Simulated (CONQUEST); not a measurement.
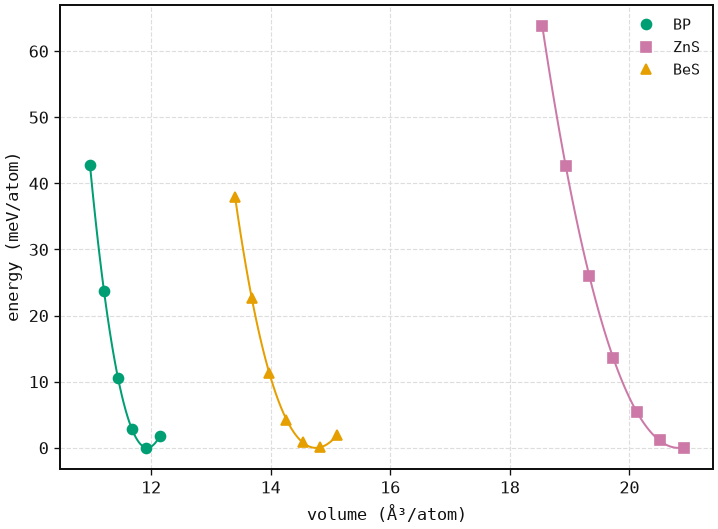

The figure shows the energy against volume, with one curve for each compound, for BP, BeS and ZnS (all in space group F-43m (No. 216)).

Computed with CONQUEST 1.3: DFT in numerical atomic orbitals with pseudopotentials, no spin polarisation; energies at scaled volumes of the given cell, shape and fractions fixed, counted from the fit's minimum, third-order Birch-Murnaghan fit. Level: PBE.

- occupations: Fermi–Dirac
- smearing width: 0.05 eV
- potentials: PseudoDojo NC PBE

Settings that differ: BP: k mesh 8×8×6; ZnS: k mesh 7×7×5; BeS: k mesh 8×8×6.

Order the curves by fitted equilibrium volume, smallest first.

Answer. BP 11.938, BeS 14.758, ZnS 20.826 Å³/atom.

Order the curves by fitted bulk modulus, smallest first.

Answer. ZnS 70.6, BeS 76.5, BP 159.2 GPa.

Timing: 3 timed runs behind this (PBE equation of state) needed 2.5 to 6.5 min of wall time each, on one thread of various Intel Xeon processors. The hosts were shared, so the times are rough.
